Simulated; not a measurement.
**ScZn (Pm-3m): all-electron equation of state in Python**

Wanted for ScZn (Pm-3m): an all-electron equation of state.

Program: an electronic-structure code, driven from Python. Level of theory: DFT PBEsol, all-electron LAPW. These are calculated values, not measurements.

## Step 1: The structure

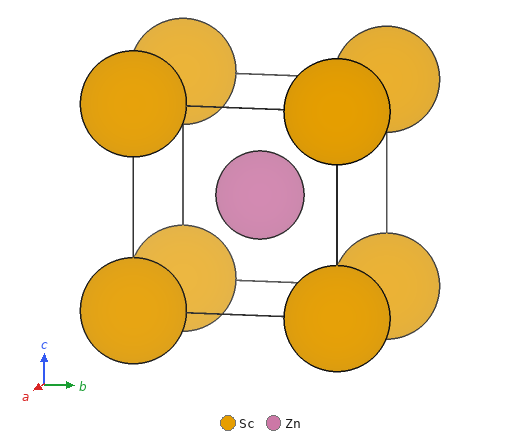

The starting structure, viewed slightly off an axis; scandium amber, zinc pink. Atoms on cell faces are repeated.

The script holds or builds the structure itself.

## Step 2: The code

Input file eos_lapw_sczn.py:

```python
import warnings

import dft as az
from ase.eos import EquationOfState
from ase.units import GPa
import numpy as np

VECTORS = np.array([
    [3.35, 0.0, 0.0],
    [0.0, 3.35, 0.0],
    [0.0, 0.0, 3.35],
])
SITES = [
    ("Sc", (0.0, 0.0, 0.0)),
    ("Zn", (0.5, 0.5, 0.5)),
]


def crystal_on(cell):
    crystal = az.Crystal(lattice=az.Lattice.of(cell))
    for symbol, position in SITES:
        crystal = crystal.atom(symbol, position)
    return crystal


def main() -> None:
    warnings.simplefilter("ignore", az.DeckWarning)

    volumes, energies = [], []
    for scale in np.linspace(0.94, 1.06, 5):
        cell = VECTORS * scale ** (1 / 3)
        calculation = crystal_on(cell).calculation()
        calculation = calculation.functional("pbesol")
        calculation = calculation.occupations("fermi_dirac", width=0.15)
        calculation = calculation.kpoints(9, 9, 9).pseudopotentials("all_electron", lapw=True)
        rep = calculation.run(threads=1).report
        volumes.append(abs(np.linalg.det(cell)) / len(SITES))
        energies.append(rep["free_energy_ev"] / len(SITES))
        print(f"{scale:.3f} {volumes[-1]:9.4f} A^3/atom {energies[-1]:16.5f} eV/atom  (estimated basis error {1000 * rep['lapw_basis_errors']['total_ev_per_atom']:.2f} meV/atom)")
    v0, e0, bulk = EquationOfState(volumes, energies, eos="birchmurnaghan").fit()
    print(f"V0 = {v0:.4f} A^3/atom, B0 = {bulk / GPa:.1f} GPa")


if __name__ == "__main__":
    main()
```

## Step 3: The calls as engine input

The package turns the script's settings into the engine's input (first run):

```yaml
crystal:
  lattice:
    - [3.281613464197131, 0.0, 0.0]
    - [0.0, 3.281613464197131, 0.0]
    - [0.0, 0.0, 3.281613464197131]
  atoms:
    - { symbol: Sc, position: [0.0, 0.0, 0.0] }
    - { symbol: Zn, position: [0.5, 0.5, 0.5] }
kpoints:
  mp_grid:
    grid: [9, 9, 9]
hamiltonian:
  xc: pbesol
  pseudopotentials:
    kind: all_electron
    lapw: {}
scf:
  occupations:
    method: fermi_dirac
    width: 0.15
```

## Step 4: The run

Launch:

```bash
$ python eos_lapw_sczn.py
```

What it wrote:

```text
0.940   17.6698 A^3/atom     -34803.43756 eV/atom  (estimated basis error 0.05 meV/atom)
0.970   18.2338 A^3/atom     -34803.43847 eV/atom  (estimated basis error 0.05 meV/atom)
1.000   18.7977 A^3/atom     -34803.43084 eV/atom  (estimated basis error 0.05 meV/atom)
1.030   19.3616 A^3/atom     -34803.41595 eV/atom  (estimated basis error 0.05 meV/atom)
1.060   19.9255 A^3/atom     -34803.39492 eV/atom  (estimated basis error 0.05 meV/atom)
V0 = 18.0037 A^3/atom, B0 = 82.7 GPa
```

Wall time 39 s (1 thread of Arm Neoverse V2, shared host); peak memory 0.4 GiB.

## Step 5: What changed from run to run

The engine's inputs for some of the other runs:

Run 2, against run 1:

```diff
@@ -3,3 +3,3 @@
-    - [3.281613464197131, 0.0, 0.0]
-    - [0.0, 3.281613464197131, 0.0]
-    - [0.0, 0.0, 3.281613464197131]
+    - [3.3161593024845835, 0.0, 0.0]
+    - [0.0, 3.3161593024845835, 0.0]
+    - [0.0, 0.0, 3.3161593024845835]
```

Run 3, against run 1:

```diff
@@ -3,3 +3,3 @@
-    - [3.281613464197131, 0.0, 0.0]
-    - [0.0, 3.281613464197131, 0.0]
-    - [0.0, 0.0, 3.281613464197131]
+    - [3.35, 0.0, 0.0]
+    - [0.0, 3.35, 0.0]
+    - [0.0, 0.0, 3.35]
```

Run 4, against run 1:

```diff
@@ -3,3 +3,3 @@
-    - [3.281613464197131, 0.0, 0.0]
-    - [0.0, 3.281613464197131, 0.0]
-    - [0.0, 0.0, 3.281613464197131]
+    - [3.383170474067369, 0.0, 0.0]
+    - [0.0, 3.383170474067369, 0.0]
+    - [0.0, 0.0, 3.383170474067369]
```

## Step 6: The runs side by side

The 5 runs, in the order started:

```tsv
run	volume (Å³/atom)	energy from run 2 (meV/atom)	SCF cycles	CPU time (s)
1	17.670	0.91	8	7.4
2	18.234	0.00	8	7
3	18.798	7.63	8	6.9
4	19.362	22.52	10	8.3
5	19.926	43.55	10	8.1
```

Energies are free energies F = E - TS of the smeared occupations. 

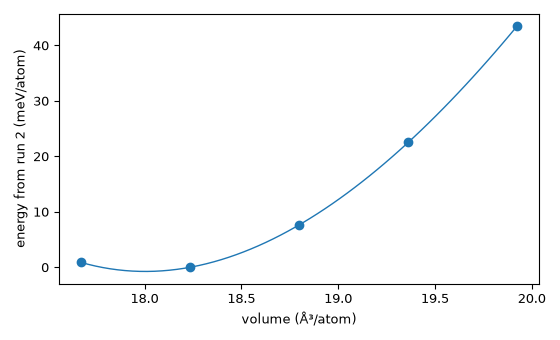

Energy against volume; the line is a third-order Birch-Murnaghan fit.

## Step 7: What came out

```
                      quantity           value
                 runs compared               5
               range of energy  43.55 meV/atom
lowest point, volume (Å³/atom)          18.234
      equilibrium volume (fit)   18.00 Å³/atom
            bulk modulus (fit)          83 GPa
```

A third-order Birch-Murnaghan fit through the 5 points has its minimum at 18.00 Å³ an atom, 4.2 % below the typed cell, with a bulk modulus of 83 GPa and dB/dP = 4.3. From that minimum the energy rises by 1.7 meV an atom on the compressed side and 44.3 meV on the expanded side. The window is off centre, so dB/dP is rough. Reading the output:
- All-electron totals depend on functional, relativistic treatment and basis; only differences at equal settings carry meaning.
- The mesh is modest for a metal, so energies can be off by several to tens of meV an atom and pressures by half a GPa or more; differences at equal mesh fare better.
- The smearing is wide enough that free energy and stress hold a thermal part of the electrons.
